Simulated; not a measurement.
## How HfS2 absorbs and reflects light

What colour and refractive index does HfS2 have at this level of theory?

Main program and level: unnamed code; DFT, PBE, plane-wave PAW, default files, scalar-relativistic, independent-particle optical response without local fields.

The experiments to compare with:

For HfS2, 1T layered (bulk crystal), “Stress-Tuned Optical Transitions in Layered 1T-MX2 (M=Hf, Zr, Sn; X=S, Se) Crystals” (2022, pmc:9565717) quotes earlier work: band gap (fundamental indirect gap, first of three quoted experimental values) 1.96 eV [Literature value, temperature not stated; other quoted experiments give 1.80 and 1.87 eV.].

## 1. Set-up

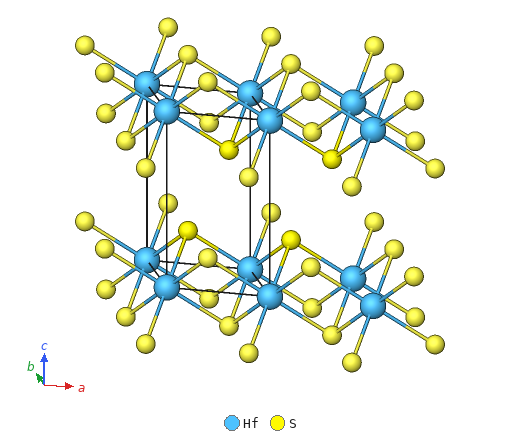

The cell as given, slightly off an axis (hafnium blue, sulfur yellow). 2×1×1 cells are drawn. Some periodic images of atoms are drawn too.

## 2. Ground state and bands

First the ground state: is it a metal or has it a gap?

This step: DFT, PBE, plane-wave PAW, default files, scalar-relativistic, ground state.

input.yaml reads:

```yaml
crystal:
  lattice:
    - [3.63966418, 0.0, 0.0]
    - [-1.81983209, 3.1520416411, 0.0]
    - [0.0, 0.0, 6.05556247]
  atoms:
    - { symbol: Hf, position: [0.0, 0.0, 0.0] }
    - { symbol: S, position: [0.3333333333, 0.6666666667, 0.23604795] }
    - { symbol: S, position: [0.6666666667, 0.3333333333, 0.76395205] }
kpoints:
  mp_grid: { grid: [7, 7, 4] }
  band_path:
    path:
      - [[0.0, 0.0, 0.0], [0.5, 0.0, 0.0], [0.33333333, 0.33333333, 0.0], [0.0, 0.0, 0.0], [0.0, 0.0, 0.5], [0.5, 0.0, 0.5], [0.33333333, 0.33333333, 0.5], [0.0, 0.0, 0.5]]
      - [[0.5, 0.0, 0.5], [0.5, 0.0, 0.0]]
      - [[0.33333333, 0.33333333, 0.0], [0.33333333, 0.33333333, 0.5]]
    npoints: 6
scf:
  occupations: { method: fermi_dirac, width: 0.05 }
  n_extra_bands: 7
hamiltonian:
  xc: pbe
  pseudopotentials: { kind: paw }
output:
  forces: true
  stress: true
  populations: true
  write_bands: true
  write_density: true
  write_potential: true
  elf: true
  volumetric_format: npy
```

Started as:

```bash
$ dft run input.yaml --threads 4 --pin off --max-ram 8192MiB --backend cpu --events-out ev --progress --plain --runs-dir out
```

Numbers of over 12 decimals in the logs are rounded to 6 here.

The program printed:

```text
scf.n_extra_bands = 7 over 19 filled bands (N_el = 38.0): the run solves 26 bands
Engine: dft, x86_64-unknown-linux-gnu
Pseudopotentials: kind: paw
Pseudopotential: Hf, paw, valence charge 26, recommended cutoff 420 eV (normal), Hf.paw
Pseudopotential: S, paw, valence charge 6, recommended cutoff 420 eV (normal), S.paw
Functional definition: PBE
  parameter kappa = 0.804
  parameter beta = 0.066725
  exchange = pbe_x(kappa = kappa, mu = beta*pi^2/3)
  correlation = pbe_c(beta = beta)
Crystal: 3 atoms, lattice volume = 69.472 Å³
Basis set: ecut = 420 eV, 1317 PW (Γ), exchange–correlation on 50×50×90 points (8 copies of the dense FFT grid, shifted against one another)
Bands: 26, of which v1, the nominal top of the filled ones, is band 19 counted from 1 (18 counted from 0)
Symmetry: 12 space group operations
Space group: P-3m1 (ITA 164), of the structure as read, at distance tolerance 4.1e-5 Å
k-points: 28 of 196
Non-local potential: Hf, projectors of the file, l = 0: 3, l = 1: 2, l = 2: 2, l = 3: 3
Non-local potential: S, projectors of the file, l = 0: 2, l = 1: 2, l = 2: 2
PAW form: soft (Blöchl's): semilocal exchange-correlation on the pseudo side does not see the compensation charge
PAW one-centre angular grid: Hf, 590 points (default); XC on 64 Gauss nodes
PAW one-centre angular grid: S, 110 points (default); XC on 64 Gauss nodes
Initial density: superposition of atomic densities (neutral atoms: chi_scale 0, normalization atom), corrected by the library's trained network
Initial wavefunctions: pseudopotential atomic-orbital guess
Functional: x = pbe(κ = 0.804, μ = 0.219515), c = pbe(β = 0.066725)
SCF iter   1: F=—  HF=-17530.184855 eV  |F-HF|=—  |Δ(HF+E_count)|=         —  Δρ=1.33e-3  dr2=5.74e-4  ethr=1.77e-3  ⟨swp⟩=5.9  Hψ=3181  notcnv=0  defer=4
preconditioner: auto → Resta (q_TF=auto, 2.467 Å⁻¹)  ε∞=4.4  [insulator: Δε(μ)=1.227 eV  Ē_g=13.225 eV  σ=0.050 eV  W_gap=1.00  n_scr=22 (ndim 8)  ℏωp=24.4 eV  f_vac=0.109  D(μ)=0.00/eV (n_scr^D=0)  ε∞_Penn≈4.4]
SCF iter   2: F=—  HF=-17530.184287 eV  |F-HF|=—  |Δ(HF+E_count)|=   5.68e-4  Δρ=8.19e-4  dr2=2.75e-4  ethr=1.51e-6  ⟨swp⟩=2.8  Hψ=1519  notcnv=0  defer=20
SCF iter   3: F=—  HF=-17530.184660 eV  |F-HF|=—  |Δ(HF+E_count)|=   3.72e-4  Δρ=2.76e-4  dr2=1.60e-4  ethr=7.23e-7  ⟨swp⟩=2.4  Hψ=1175  notcnv=0  defer=20
SCF iter   4: F=—  HF=-17530.184628 eV  |F-HF|=—  |Δ(HF+E_count)|=   3.19e-5  Δρ=1.28e-4  dr2=3.19e-5  ethr=4.21e-7  ⟨swp⟩=2.2  Hψ=1090  notcnv=0  defer=20
SCF iter   5: F=—  HF=-17530.184607 eV  |F-HF|=—  |Δ(HF+E_count)|=   2.10e-5  Δρ=8.00e-5  dr2=9.68e-6  ethr=8.40e-8  ⟨swp⟩=3.0  Hψ=1147  notcnv=0  defer=20
SCF iter   6: F=—  HF=-17530.184605 eV  |F-HF|=—  |Δ(HF+E_count)|=   2.03e-6  Δρ=3.28e-5  dr2=1.59e-6  ethr=2.55e-8  ⟨swp⟩=2.6  Hψ=1258  notcnv=0  defer=20
SCF iter   7: F=—  HF=-17530.184605 eV  |F-HF|=—  |Δ(HF+E_count)|=   5.64e-7  Δρ=1.00e-5  dr2=1.49e-7  ethr=4.17e-9  ⟨swp⟩=2.0  Hψ=843  notcnv=0  defer=20
SCF iter   8: F=-17530.184606 eV  HF=-17530.184606 eV  |F-HF|=1.16e-10  |Δ(HF+E_count)|=   5.94e-8  Δρ=2.61e-6  dr2=9.13e-9  ethr=2.63e-10  ⟨swp⟩=13.2  Hψ=4791  notcnv=0
SCF 1 converged in 8 iterations: F = -17530.184606 eV  dr2 = 9.13e-9
  greatest PAW one-centre occupation: 0.999 electrons in one spin orbital (limit 2), on the Hf atom at site 0 (counted from 0), in its partial waves of l = 0
NSCF: frozen V_eff on 57 k-points
SCF converged after 8 iterations
Free energy (F): -17530.184606 eV
Harris-Foulkes:  -17530.184606 eV  (|F-HF|=1.16e-10)
Internal energy: -17530.184605 eV  (E = F + TS)
E sigma→0 (E₀):  -17530.184605 eV
Entropy (-TS):   -0.000001 eV (-0.000 meV/atom)
Fermi energy:    9.024072 eV
--- Per-component energies (eV) ---
  E_band       = -229.935694
  E_kinetic    = 634.552406
  E_local      = -8468.060100  (includes V_loc(G=0)·N_el)
  E_nonlocal   = -1186.852096
  E_hartree    = 3908.071896
  E_xc         = -494.161562
  E_vxc        = -440.859513  (∫ρ·V_xc dr)
  E_paw        = -8127.430717  (= ΣΔE_a)
  E_vpaw       = 1415.145727  (= ΣTr[D̂ρ^β])
  E_aug_tail   = 0.000002  (compensation charges beyond the density's cutoff)
  E_ewald      = -3796.304433
  E_smearing   = -0.000001  (= −TS)
  E_closure    = 0.000000  (closes the sum)
  Σ components = -17530.184606   (vs F -17530.184606, Δ=0.00e0)
--- Forces (eV/Å), atoms counted from 1 ---
  atom   1  Hf     0.00000000     0.00000000     0.00000000
  atom   2  S     -0.00000000    -0.00000000     0.21379589
  atom   3  S     -0.00000000     0.00000000    -0.21379589
  max |Σ_I F_I| component: 1.85e-17 eV/Å
--- Stress (GPa, compression-positive) ---
        1.616680       0.000000       0.000000
        0.000000       1.616680       0.000000
        0.000000       0.000000       2.404561
  P = ⅓ Tr σ = 1.8793 GPa (18.793 kbar)
--- Band table (eV; the first three rows and the last of 28) ---
  k-point 0: bands = [... 15 lower, 5.6562, 8.3627, 8.3861, 8.3861, 10.4394, 10.4394, 11.1233, 13.9363, ... 3 higher]
  k-point 1: bands = [... 15 lower, 5.6689, 7.6230, 8.3415, 8.3415, 10.4246, 10.4246, 11.2939, 14.1468, ... 3 higher]
  k-point 2: bands = [... 15 lower, 5.6820, 6.8325, 8.2974, 8.2974, 10.4096, 10.4096, 11.3771, 14.3096, ... 3 higher]
  k-point 27: bands = [... 15 lower, 5.3522, 6.2231, 6.6437, 6.9042, 11.0865, 11.5480, 12.3163, 14.0740, ... 3 higher]
--- Löwdin populations: 3 sites ---
  site symbol       q [e]
     0     Hf     25.2291
     1      S      6.3144
     2      S      6.3144
  spilling = 0.003741 (of n_electrons = 38.000000)
```

Elapsed: 3 s, on 4 threads of Intel Xeon Platinum 8488C (Sapphire Rapids), shared host; peak memory 0.44 GiB; 6.2 s of CPU time.

The column dr2 measures how far the density is from self-consistency, as an energy; F and HF (Harris–Foulkes) agree once it is small.

This step gave:

| Property | Result |
| --- | --- |
| free energy | -17530.1846 eV |
| Fermi energy | 9.024 eV |
| gap by band count | 1.231 eV |
| electrons | 38 |
| symmetry operations | 12 |
| pressure | 1.879 GPa |
| volume | 69.47 Å³ |
| gap on the path | 1.182 eV |
| least direct gap on the path | 1.979 eV |

There is a gap, 1.18 eV on the path, so no carriers' term is needed. The cell is left with a pressure of 1.9 GPa and forces up to 0.21 eV/Å, as it stands unrelaxed at this level.

Electronic bands along the path, in eV, zero at the Fermi level; v1 is the highest filled band, c1 the lowest empty one:

| point | v4 | v3 | v2 | v1 | c1 | c2 | c3 | c4 |
| --- | --- | --- | --- | --- | --- | --- | --- | --- |
| Γ | -3.37 | -0.66 | -0.64 | -0.64 | 1.42 | 1.42 | 2.10 | 4.91 |
| M | -3.05 | -3.00 | -2.35 | -1.84 | 0.72 | 3.46 | 3.46 | 5.76 |
| K | -4.06 | -2.63 | -2.63 | -2.23 | 2.02 | 3.14 | 3.14 | 5.12 |
| Γ | -3.37 | -0.66 | -0.64 | -0.64 | 1.42 | 1.42 | 2.10 | 4.91 |
| A | -3.34 | -2.19 | -0.73 | -0.73 | 1.39 | 1.39 | 2.35 | 5.29 |
| L | -3.16 | -2.88 | -1.67 | -1.51 | 0.58 | 3.45 | 3.50 | 5.25 |
| H | -4.21 | -2.63 | -2.37 | -2.37 | 2.18 | 2.85 | 2.85 | 5.62 |
| A | -3.34 | -2.19 | -0.73 | -0.73 | 1.39 | 1.39 | 2.35 | 5.29 |
| jump to L | -3.16 | -2.88 | -1.67 | -1.51 | 0.58 | 3.45 | 3.50 | 5.25 |
| M | -3.05 | -3.00 | -2.35 | -1.84 | 0.72 | 3.46 | 3.46 | 5.76 |
| jump to K | -4.06 | -2.63 | -2.63 | -2.23 | 2.02 | 3.14 | 3.14 | 5.12 |
| H | -4.21 | -2.63 | -2.37 | -2.37 | 2.18 | 2.85 | 2.85 | 5.62 |

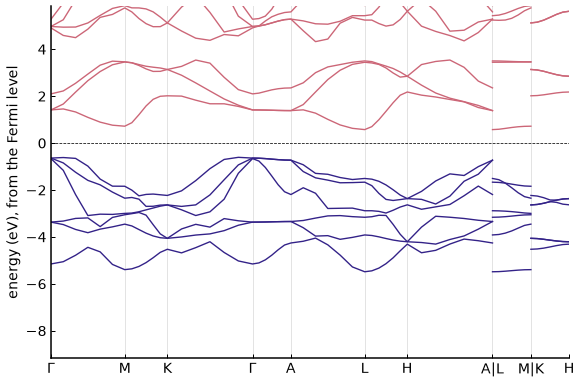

Electronic bands along the path; lines of filled and empty bands in two colours.

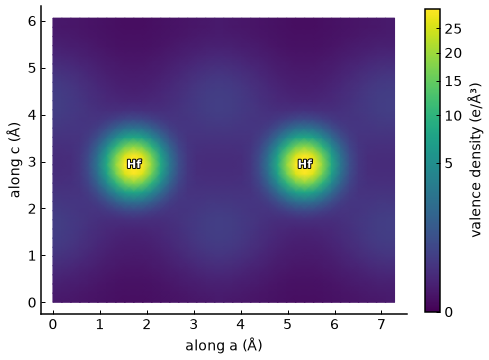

Valence density in the ac plane at fractional y = 0.000, with atoms of Hf within 0.2 Å of it. It is the smooth field of the valence electrons, not physical close to the nuclei. The map starts off the cell's origin, so that atoms lie inside it. The colour scale is stretched toward low values.

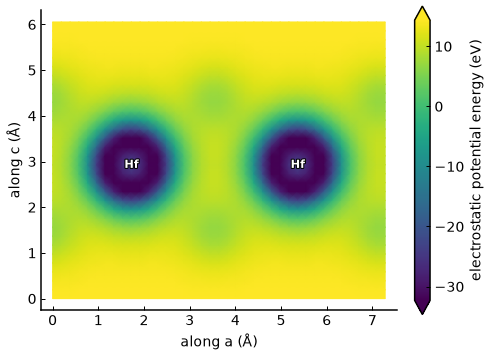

Electrostatic potential energy in the ac plane at fractional y = 0.000, with atoms of Hf within 0.2 Å of it. With pseudopotentials it is smooth inside the atoms' cores, unlike the true potential. The map starts off the cell's origin, so that atoms lie inside it.

## 3. Spectrum

With the density converged, the vertical transitions are summed over the zone.

This step: DFT, PBE, plane-wave PAW, default files, scalar-relativistic, independent-particle optical response without local fields.

input.yaml, the sections that differ from step 2:

```yaml
kpoints:
  mp_grid: { grid: [7, 7, 4] }
scf:
  occupations: { method: fixed }
output:
  optics:
    e_range: [0, 20]
    de: 0.05
    sigma: 0.1
    nscf_kmesh: { grid: [9, 9, 4] }
    bands: { spectra_wanted_up_to: 20 }
# crystal, hamiltonian: as in step 2
```

The program printed:

```text
[...]
Crystal: 3 atoms, lattice volume = 69.472 Å³
Basis set: ecut = 420 eV, 1317 PW (Γ)
Bands: 23, of which v1, the nominal top of the filled ones, is band 19 counted from 1 (18 counted from 0)
Symmetry: 12 space group operations
[...]
k-points: 28 of 196
[...]
SCF iter   1: F=—  HF=-17530.184840 eV  |F-HF|=—  |Δ(HF+E_count)|=         —  Δρ=1.35e-3  dr2=6.19e-4  ethr=1.77e-3  ⟨swp⟩=5.0  Hψ=2441  notcnv=0  defer=52
[...]
SCF iter  10: F=-17530.184655 eV  HF=-17530.184655 eV  |F-HF|=1.46e-11  |Δ(HF+E_count)|=  1.71e-10  Δρ=4.74e-8  dr2=1.78e-12  ethr=1.00e-12  ⟨swp⟩=4.1  Hψ=2140  notcnv=0
SCF 1 converged in 10 iterations: F = -17530.184655 eV  dr2 = 1.78e-12
[...]
NSCF: frozen V_eff on 43 k-points
[...]
output.optics: what the bands over the 54 summed would add to eps1, eps2 and the energy-loss function is held between a lower and an upper bound (8 Lanczos steps). eps1, eps2 and their loss function (loss_summed_bands) are given on every row as the summed bands alone make them. Along an axis, on a row where the two bounds hold the loss function to about 1 % of the greater of itself and 0.5 % of |1/eps|, its cell (loss_completed) is given, with the completed eps1 and eps2 that it is formed of (a cell that is left empty reads nan in the table and null in the record). The two bounds hold it so along every axis on all 401 rows up to 20.000 eV. [rest of the remark cut]
SCF converged after 10 iterations
Free energy (F): -17530.184655 eV
[...]
Internal energy: -17530.184655 eV  (E = F + TS)
E sigma→0 (E₀):  -17530.184655 eV
Fermi energy:    8.409128 eV
[...]
--- Band table (eV; the first three rows and the last of 28) ---
  k-point 0: bands = [... 15 lower, 5.6562, 8.3626, 8.3861, 8.3861, 10.4394, 10.4394, 11.1234, 13.9363]
  k-point 1: bands = [... 15 lower, 5.6690, 7.6230, 8.3414, 8.3414, 10.4246, 10.4246, 11.2939, 14.1468]
  k-point 2: bands = [... 15 lower, 5.6820, 6.8325, 8.2974, 8.2974, 10.4096, 10.4096, 11.3771, 14.3096]
  k-point 27: bands = [... 15 lower, 5.3522, 6.2231, 6.6437, 6.9041, 11.0866, 11.5480, 12.3163, 14.0740]
```

Run time: 47 s. Hardware: 4 threads; peak memory 1 GiB.

This step gave:

```
electronic dielectric constant ε∞, mean over x, y and z (by symmetry where fewer were run)                                                          : 9.305
absorption onset, first axis (α over 10⁴ cm⁻¹, or the direct gap if that lies higher)                                                               : 1.983 eV
main peak of Im epsilon, first axis                                                                                                                 : 2.619 eV
photocurrent from vertical transitions in a film 500 nm thick on a perfect mirror (two passes), AM1.5G, no front reflection, all carriers collected : 14.95 mA/cm²
least direct gap on the mesh                                                                                                                        : 1.983 eV
bands summed                                                                                                                                        : 54
spectra valid up to                                                                                                                                 : 28.94 eV
program's estimate of the k-sum error in Im epsilon                                                                                                 : 0.09 %
electrons in the f-sum                                                                                                                              : 21.97
```

The Im ε has structure finer than the step of the table below, so its rows give means over 1 eV, whole bins alone (the curve runs from 0 to 20 eV). Peaks (eV: height): E ∥ x or y 2.6: 29, 6.2: 10.7; E ∥ z 2.2: 5.67, 6.0: 8.53, 8.7: 8.87, 13.6: 3.37.

Im ε against photon energy; means over each step:

| photon energy (eV) | E ∥ x or y | E ∥ z |
| --- | --- | --- |
| 1 | 0 | 0 |
| 2 | 5.74 | 2.73 |
| 3 | 14.4 | 3.90 |
| 4 | 3.36 | 3.44 |
| 5 | 6.05 | 4.05 |
| 6 | 9.68 | 7.56 |
| 7 | 7.52 | 6.80 |
| 8 | 4.62 | 7.05 |
| 9 | 3.90 | 7.05 |
| 10 | 3.59 | 3.14 |
| 11 | 1.96 | 2.10 |
| 12 | 1.98 | 1.89 |
| 13 | 1.99 | 2.35 |
| 14 | 1.77 | 2.29 |
| 15 | 1.32 | 1.17 |
| 16 | 0.963 | 0.921 |
| 17 | 0.503 | 0.618 |
| 18 | 0.332 | 0.420 |
| 19 | 0.236 | 0.268 |

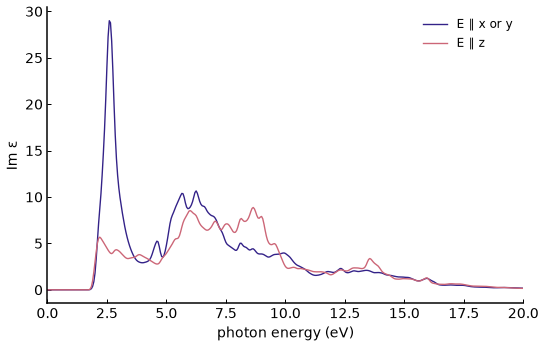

Im ε, plotted against photon energy.

Table of Re ε by photon energy:

| photon energy (eV) | E ∥ x or y | E ∥ z |
| --- | --- | --- |
| 0 | 10.4 | 7.11 |
| 2 | 20.7 | 11.9 |
| 4 | 3.76 | 5.59 |
| 6 | 3.42 | 5.14 |
| 8 | -0.312 | 2.62 |
| 10 | -1.33 | -2.65 |
| 12 | -0.336 | -0.0876 |
| 14 | -0.762 | -1.61 |
| 16 | -0.825 | -0.941 |
| 18 | -0.281 | -0.283 |
| 20 | 0.108 | 0.134 |

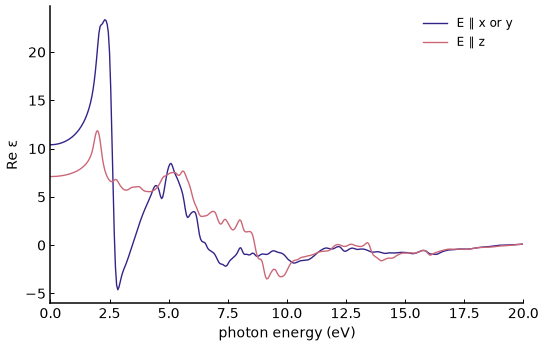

Re ε against photon energy.

The loss function −Im 1/ε at q → 0 has structure finer than the step of the table below, so its rows give means over 2 eV, whole bins alone (the curve runs from 0 to 20 eV). Peaks (eV: height): E ∥ x or y 19.8: 4.51; E ∥ z 19.6: 5.33.

Table of loss function −Im 1/ε at q → 0 by energy loss; means over each step:

| energy loss (eV) | E ∥ x or y | E ∥ z |
| --- | --- | --- |
| 2 | 0.0157 | 0.0309 |
| 4 | 0.130 | 0.0713 |
| 6 | 0.0925 | 0.0900 |
| 8 | 0.196 | 0.128 |
| 10 | 0.261 | 0.228 |
| 12 | 0.487 | 0.477 |
| 14 | 0.492 | 0.388 |
| 16 | 0.668 | 0.729 |
| 18 | 2.17 | 1.76 |

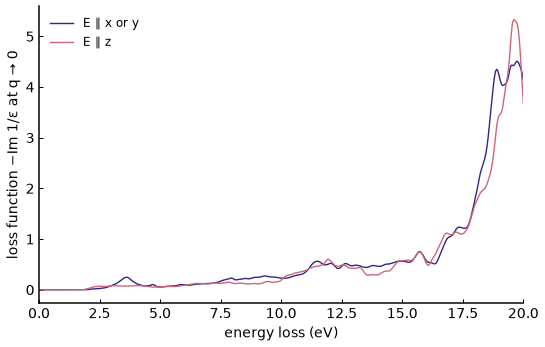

Loss function −Im 1/ε at q → 0, plotted against energy loss.

The reflectivity at normal incidence has structure finer than the step of the table below, so its rows give means over 1 eV, whole bins alone (the curve runs from 0 to 20 eV). Peaks (eV: height): E ∥ x or y 2.8: 58.1, 7.4: 43.5, 10.9: 42.3, 15.4: 39.7, 16.4: 54.7, 17.8: 48.1; E ∥ z 2.0: 31.5, 6.0: 33.2, 9.2: 50.2, 9.9: 54.4, 14.6: 46.0, 16.1: 49.8, 17.8: 42.9.

Table of reflectivity at normal incidence by photon energy; means over each step:

| photon energy (eV) | E ∥ x or y (%) | E ∥ z (%) |
| --- | --- | --- |
| 1 | 29.7 | 21.9 |
| 2 | 40.9 | 27.8 |
| 3 | 48.2 | 23.1 |
| 4 | 19.4 | 21.4 |
| 5 | 28.2 | 24.8 |
| 6 | 37.4 | 31.6 |
| 7 | 41.8 | 29.9 |
| 8 | 35.5 | 32.0 |
| 9 | 33.4 | 44.4 |
| 10 | 36.9 | 47.8 |
| 11 | 38.1 | 34.3 |
| 12 | 24.6 | 23.5 |
| 13 | 25.8 | 21.4 |
| 14 | 31.5 | 39.5 |
| 15 | 35.3 | 39.4 |
| 16 | 40.9 | 40.8 |
| 17 | 44.7 | 37.6 |
| 18 | 44.7 | 39.7 |
| 19 | 31.9 | 35.8 |

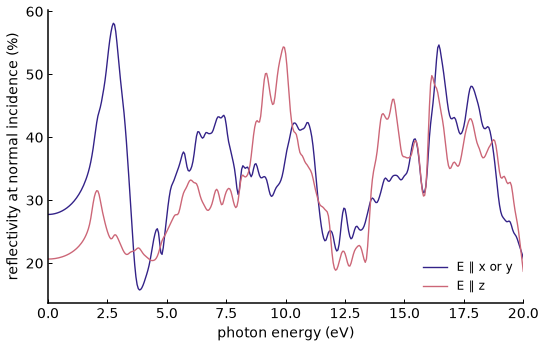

Reflectivity at normal incidence, plotted against photon energy.

Values under 1 per cm are given as 1. Absorption coefficient against photon energy:

| photon energy (eV) | E ∥ x or y (1/cm) | E ∥ z (1/cm) |
| --- | --- | --- |
| 0.00 | 1 | 1 |
| 2.00 | 40173 | 87683 |
| 4.00 | 2.9e5 | 3.0e5 |
| 6.00 | 1.1e6 | 9.4e5 |
| 8.00 | 1.3e6 | 1.2e6 |
| 10.00 | 1.7e6 | 1.8e6 |
| 12.00 | 1.3e6 | 1.1e6 |
| 14.00 | 1.7e6 | 2.1e6 |
| 16.00 | 1.7e6 | 1.8e6 |
| 18.00 | 1.1e6 | 1.1e6 |
| 20.00 | 4.5e5 | 3.9e5 |

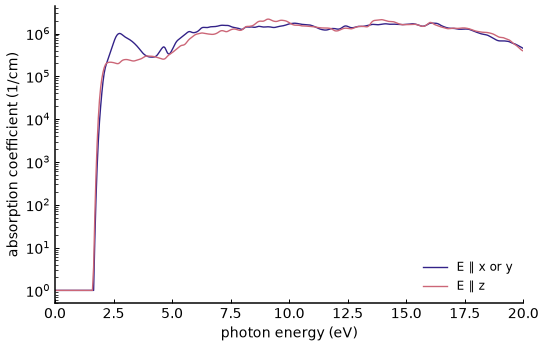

Absorption coefficient against photon energy.

From ε follow the optical constants at some laser and lamp lines:

| wavelength (nm) | n xy | k xy | R (%) xy | 1/α xy | n z | k z | R (%) z | 1/α z |
| --- | --- | --- | --- | --- | --- | --- | --- | --- |
| 1064 | 3.44 | 0.000 | 30.2 | over 1 mm | 2.78 | 0.000 | 22.2 | over 1 mm |
| 532 | 5.02 | 1.372 | 47.3 | 31 nm | 2.89 | 0.903 | 27.5 | 47 nm |
| 450 | 3.23 | 3.595 | 58.1 | 10.0 nm | 2.71 | 0.739 | 24.3 | 48 nm |
| 405 | 1.92 | 2.542 | 48.8 | 13 nm | 2.55 | 0.795 | 22.9 | 41 nm |
| 308 | 2.10 | 0.697 | 16.8 | 35 nm | 2.47 | 0.728 | 21.4 | 34 nm |
| 248 | 2.96 | 0.811 | 27.5 | 24 nm | 2.81 | 0.700 | 25.0 | 28 nm |
| 193 | 2.21 | 2.123 | 40.3 | 7.2 nm | 2.31 | 1.528 | 30.5 | 10 nm |

Rows near the edge hang on the gap, which this functional as a rule makes too small, and phonon-assisted absorption is left out.

At 1064 nm the birefringence n(z) − n(x) is -0.657: the crystal is uniaxial negative at this level.

The f-sum over the summed bands holds 22.0 of the cell's 38 electrons outside the frozen cores, 22 of which lie in bands more than 12 eV below the Fermi level, whose transitions come at higher energies. Up to 20 eV the strength has a mean oscillator energy of 5.7 eV, well above the main peak, so higher transitions carry much of it.

[end of part 1 of 2]

[Logs are printed without paths, hosts, clocks, repeated set-up lines and the standing remarks that a program may print on its own settings, such as how far it seeks lower states.]

[Hosts, paths, dates, database ids (printed as entryN), source tags and the programs' standing remarks are cut or masked in the printed files.]
